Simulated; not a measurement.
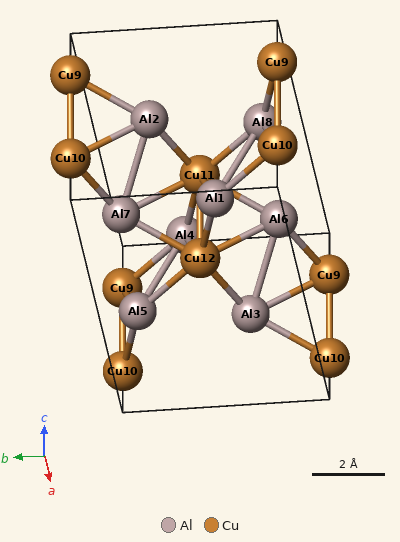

Figure 1. The structure as given in the input (ball-and-stick view of the cell of the calculation, set on other vectors, seen at an oblique angle; atoms are numbered from 1 in the order of the input). An atom can appear more than once, as a periodic image.

# Al$_{2}$Cu: single-point calculation

The run: single-point calculation of Al$_{2}$Cu (12 atoms in the cell). Method and program: DFT, PBEsol, dispersion d4, plane waves, PAW, no spin polarisation.

The structure derives from a Materials Project entry. Figures and captions count atoms from 1; the log counts them from 0 in places.

Input:
```yaml
crystal:
  lattice:
    - [5.9923500396, 0.0, 0.0]
    - [0.0, 5.9923500396, 0.0]
    - [0.1448610469, 0.0, 4.8287015634]
  atoms:
    - { symbol: Al, position: [0.1589259291, 0.3409973574, 0.0028365797] }
    - { symbol: Al, position: [0.1589259291, 0.6590026426, 0.5028365797] }
    - { symbol: Al, position: [0.8410740709, 0.3409973574, 0.4971634203] }
    - { symbol: Al, position: [0.8410740709, 0.6590026426, -0.0028365797] }
    - { symbol: Al, position: [0.6589259291, 0.8409973574, 0.5028365797] }
    - { symbol: Al, position: [0.6589259291, 0.1590026426, 0.0028365797] }
    - { symbol: Al, position: [0.3410740709, 0.8409973574, -0.0028365797] }
    - { symbol: Al, position: [0.3410740709, 0.1590026426, 0.4971634203] }
    - { symbol: Cu, position: [0.0, 0.001213892, 0.75] }
    - { symbol: Cu, position: [0.0, -0.001213892, 0.25] }
    - { symbol: Cu, position: [0.5, 0.501213892, 0.25] }
    - { symbol: Cu, position: [0.5, 0.498786108, 0.75] }
basis:
  ecutwfc: 420
kpoints:
  mp_grid: { grid: [6, 6, 8], shift: [0.5, 0.5, 0.5] }
hamiltonian:
  xc: pbesol
  dispersion: d4
scf:
  occupations: { method: gaussian, width: 0.1 }
output:
  forces: true
  eigenvalues: true
  stress: true
```

Machine: 1 thread of Arm Neoverse N1, 112 GiB of memory available, shared host.

Run as:
```bash
dft run input.yaml --threads 1 --pin off --max-ram 2560MiB --backend cpu --events-out ev --progress --plain --runs-dir out
```

Log:
```
Engine: dft, aarch64-unknown-linux-gnu
Pseudopotentials: kind: paw
Pseudopotential: Al, paw, valence charge 3, recommended cutoff 420 eV (normal), Al.paw
Pseudopotential: Cu, paw, valence charge 19, recommended cutoff 420 eV (normal), Cu.paw
Functional definition: PBEsol
  exchange = pbesol_x
  correlation = pbesol_c
Crystal: 12 atoms, lattice volume = 173.390 Å³
Basis set: ecut = 420 eV, 3365 PW (Γ), exchange–correlation on 90×90×72 points (8 copies of the dense FFT grid, shifted against one another)
Bands: 62, of which v1, the nominal top of the filled ones, is band 50 counted from 1 (49 counted from 0)
Symmetry: 8 space group operations
Space group: C2/c (ITA 15), of the structure as read, at distance tolerance 5.6e-5 Å
k-points: 72 of 288
Non-local potential: Al, projectors of the file, l = 0: 2, l = 1: 2, l = 2: 1
Non-local potential: Cu, projectors of the file, l = 0: 3, l = 1: 2, l = 2: 3, l = 3: 1
PAW form: soft (Blöchl's): semilocal exchange-correlation on the pseudo side does not see the compensation charge
PAW frozen core: Al, regenerated for the run's functional, and the local potential with it (the file was generated under x = pbe(κ = 0.804, μ = 0.2195149727645171), c = pbe(β = 0.06672455060314922))
PAW frozen core: Cu, regenerated for the run's functional, and the local potential with it (the file was generated under x = pbe(κ = 0.804, μ = 0.2195149727645171), c = pbe(β = 0.06672455060314922))
PAW one-centre angular grid: Al, 110 points (default); XC on 64 Gauss nodes
PAW one-centre angular grid: Cu, 590 points (default); XC on 64 Gauss nodes
Initial density: superposition of atomic densities (neutral atoms: chi_scale 0, normalization atom), corrected by the library's trained network
Initial wavefunctions: pseudopotential atomic-orbital guess
Functional: x = pbesol(κ = 0.804, μ = 0.12345679012345678), c = pbesol(β = 0.046)
SCF iter   1: F=—  HF=-30556.435700 eV  |F-HF|=—  |Δ(HF+E_count)|=         —  Δρ=5.18e-3  dr2=2.54e-2  ethr=1.77e-3  ⟨swp⟩=6.8  Hψ=18632  notcnv=0  defer=24
preconditioner: auto → Kerker (q_TF=auto, 2.489 Å⁻¹)  [metal: Δε(μ)=0.011 eV  Ē_g=7.225 eV  σ=0.100 eV  W_gap=0.06  n_scr=44 (ndim 8)  ℏωp=23.3 eV  f_vac=0.000  D(μ)=4.76/eV (n_scr^D=30)]
SCF iter   2: F=—  HF=-30556.427704 eV  |F-HF|=—  |Δ(HF+E_count)|=   8.00e-3  Δρ=1.52e-3  dr2=1.05e-2  ethr=2.54e-5  ⟨swp⟩=2.3  Hψ=8213  notcnv=0  defer=50
SCF iter   3: F=—  HF=-30556.426299 eV  |F-HF|=—  |Δ(HF+E_count)|=   1.40e-3  Δρ=9.89e-4  dr2=3.96e-3  ethr=1.05e-5  ⟨swp⟩=1.0  Hψ=4150  notcnv=0  defer=50
SCF iter   4: F=—  HF=-30556.425211 eV  |F-HF|=—  |Δ(HF+E_count)|=   1.09e-3  Δρ=1.82e-4  dr2=3.75e-5  ethr=3.96e-6  ⟨swp⟩=2.0  Hψ=6554  notcnv=0  defer=50
SCF iter   5: F=—  HF=-30556.425210 eV  |F-HF|=—  |Δ(HF+E_count)|=   8.91e-7  Δρ=3.46e-5  dr2=2.42e-6  ethr=3.75e-8  ⟨swp⟩=2.0  Hψ=6010  notcnv=0  defer=50
SCF iter   6: F=—  HF=-30556.425210 eV  |F-HF|=—  |Δ(HF+E_count)|=   6.09e-7  Δρ=8.05e-6  dr2=1.01e-7  ethr=2.42e-9  ⟨swp⟩=2.0  Hψ=6581  notcnv=0  defer=50
SCF iter   7: F=-30556.425209 eV  HF=-30556.425209 eV  |F-HF|=1.40e-8  |Δ(HF+E_count)|=   2.01e-8  Δρ=2.40e-6  dr2=6.28e-9  ethr=1.00e-10  ⟨swp⟩=8.4  Hψ=15930  notcnv=0
SCF 1 converged in 7 iterations: F = -30556.425209 eV  dr2 = 6.28e-9
  greatest PAW one-centre occupation: 1.000 electrons in one spin orbital (limit 2), on the Cu atom at site 11 (counted from 0), in its partial waves of l = 0
```

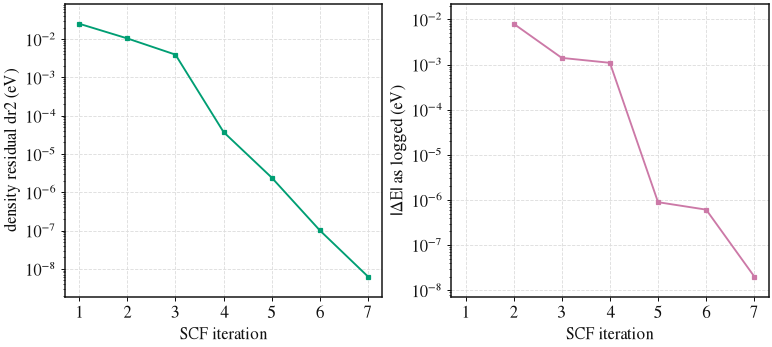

Figure 2. Convergence of the self-consistent field: density residual dr2 and size of the energy change against the SCF iteration. The residual falls at every step.

```
SCF converged after 7 iterations
Free energy (F): -30556.425209 eV
Harris-Foulkes:  -30556.425209 eV  (|F-HF|=1.40e-8)
Internal energy: -30556.401799 eV  (E = F + TS)
E sigma→0 (E₀):  -30556.413504 eV
Entropy (-TS):   -0.023411 eV (-1.951 meV/atom)
Fermi energy:    10.663697 eV
--- Per-component energies (eV) ---
  E_band       = -1834.127994
  E_kinetic    = 1388.995271
  E_local      = -24715.691270  (includes V_loc(G=0)·N_el)
  E_nonlocal   = 1626.364915
  E_hartree    = 11181.225793
  E_xc         = -678.155944
  E_vxc        = -703.964303  (∫ρ·V_xc dr)
  E_paw        = -10124.109012  (= ΣΔE_a)
  E_vpaw       = -1792.298909  (= ΣTr[D̂ρ^β])
  E_aug_tail   = 0.001039  (compensation charges beyond the density's cutoff)
  E_ewald      = -9233.144489
  E_disp       = -2.866024  (pairwise vdW)
  E_core_change = 0.977921  (= ΣΔE_core)
  E_smearing   = -0.023411  (= −TS)
  E_closure    = -0.000000  (closes the sum)
  Σ components = -30556.425209   (vs F -30556.425209, Δ=0.00e0)
--- Forces (eV/Å), atoms counted from 1 ---
  atom   1  Al     0.00926049    -0.01607563     0.01727977
  atom   2  Al     0.00926049     0.01607563     0.01727977
  atom   3  Al    -0.00926049    -0.01607563    -0.01727977
  atom   4  Al    -0.00926049     0.01607563    -0.01727977
  atom   5  Al     0.00926049    -0.01607563     0.01727977
  atom   6  Al     0.00926049     0.01607563     0.01727977
  atom   7  Al    -0.00926049    -0.01607563    -0.01727977
  atom   8  Al    -0.00926049     0.01607563    -0.01727977
  atom   9  Cu    -0.00000000     0.00817236     0.00000000
  atom  10  Cu    -0.00000000    -0.00817236     0.00000000
  atom  11  Cu    -0.00000000     0.00817236     0.00000000
  atom  12  Cu    -0.00000000    -0.00817236     0.00000000
  max |Σ_I F_I| component: 5.64e-18 eV/Å
--- Stress (GPa, compression-positive) ---
       -2.344474       0.000000      -0.990026
        0.000000      -2.045292       0.000000
       -0.990026       0.000000      -2.713650
  P = ⅓ Tr σ = -2.3678 GPa (-23.678 kbar)
--- Band table (eV; the first three rows and the last of 72) ---
  k-point 0: bands = ["-102.8008", "-102.8008", "-102.7909", "-102.7909", "-60.3304", "-60.3303", "-60.3284", "-60.3284", "-60.3260", "-60.3260", "-60.3187", "-60.3187", "-60.3105", "-60.3105", "-60.2109", "-60.2109", "-0.2167", "3.0762", "3.1832", "4.2866", "4.3096", "4.9504", "5.1707", "5.4043", "5.4387", "5.4445", "5.7178", "5.7625", "6.2203", "6.3533", "6.3595", "6.4741", "6.4939", "6.5064", "6.8089", "6.8107", "7.0545", "7.1303", "7.3341", "7.3448", "7.4192", "7.4264", "7.4811", "7.8625", "8.6794", "8.9400", "8.9530", "9.0937", "9.5767", "10.0792", "10.5514", "11.3126", "12.1165", "12.4104", "12.5468", "12.8185", "13.1092", "13.5653", "14.4837", "15.0257", "15.2119", "15.3807"]
  k-point 1: bands = ["-102.8000", "-102.8000", "-102.7916", "-102.7916", "-60.3297", "-60.3296", "-60.3277", "-60.3276", "-60.3244", "-60.3244", "-60.3194", "-60.3194", "-60.3049", "-60.3049", "-60.2189", "-60.2189", "-0.0177", "3.2828", "3.3730", "3.8326", "4.4110", "4.4710", "5.2744", "5.3189", "5.3795", "5.5908", "5.8035", "5.8303", "6.2841", "6.3038", "6.3896", "6.3956", "6.5151", "6.7640", "6.7750", "6.8521", "6.8886", "6.9270", "7.0056", "7.3198", "7.3997", "7.4552", "7.7622", "7.7891", "8.1558", "8.3059", "9.0689", "9.2394", "9.4545", "9.6967", "10.5453", "11.0296", "12.2249", "12.6216", "12.6651", "13.3634", "13.6812", "13.8888", "14.2377", "15.4241", "15.6055", "16.1993"]
  k-point 2: bands = ["-102.7986", "-102.7986", "-102.7930", "-102.7930", "-60.3284", "-60.3284", "-60.3263", "-60.3263", "-60.3241", "-60.3241", "-60.3208", "-60.3208", "-60.2918", "-60.2918", "-60.2336", "-60.2336", "0.3810", "2.7377", "3.6566", "3.7432", "4.6709", "4.7869", "5.0653", "5.1756", "5.4585", "5.8680", "5.9007", "5.9372", "5.9632", "6.2454", "6.4051", "6.4547", "6.4734", "6.5553", "6.6438", "6.6879", "6.7138", "6.7514", "6.8619", "7.1041", "7.2765", "7.3901", "7.5397", "7.6064", "8.1579", "8.3000", "8.6403", "8.8866", "9.6126", "9.9348", "10.7884", "11.2292", "11.2753", "11.6892", "12.9210", "14.3046", "14.9487", "15.2682", "15.8085", "15.9161", "16.1113", "17.4393"]
  k-point 71: bands = ["-102.8008", "-102.8008", "-102.7909", "-102.7909", "-60.3304", "-60.3304", "-60.3284", "-60.3284", "-60.3260", "-60.3260", "-60.3187", "-60.3187", "-60.3105", "-60.3105", "-60.2109", "-60.2109", "1.1594", "1.7030", "1.9634", "2.4901", "5.1927", "5.2138", "5.5585", "5.5667", "5.7517", "5.7940", "5.9947", "6.0038", "6.0721", "6.1647", "6.3668", "6.3777", "6.7113", "6.7443", "6.7570", "6.9090", "7.3865", "7.3895", "7.4055", "7.4067", "7.4769", "7.6328", "7.8447", "8.0683", "8.7660", "9.0649", "9.0676", "9.4381", "9.9120", "9.9991", "10.2520", "10.3645", "11.7735", "12.1147", "12.1284", "12.5539", "13.9980", "14.4240", "14.5671", "14.9462", "15.9431", "16.1225"]
```

Summary:

- outcome: converged
- space group (tolerance 0.01 Å): C2/c (15)
- electrons treated: 100
- free energy: −30556.4252 eV
- Fermi energy: 10.664 eV
- gap on the k-point mesh: none (metallic)
- pressure: −2.37 GPa
- largest force (length of the vector): 0.025 eV/Å
- wall time: 81 s
- peak memory: 0.76 GiB

Remarks:

Settings chosen away from the usual ones: hamiltonian.dispersion set to d4; kpoints.mp_grid.shift set to [0.5, 0.5, 0.5].
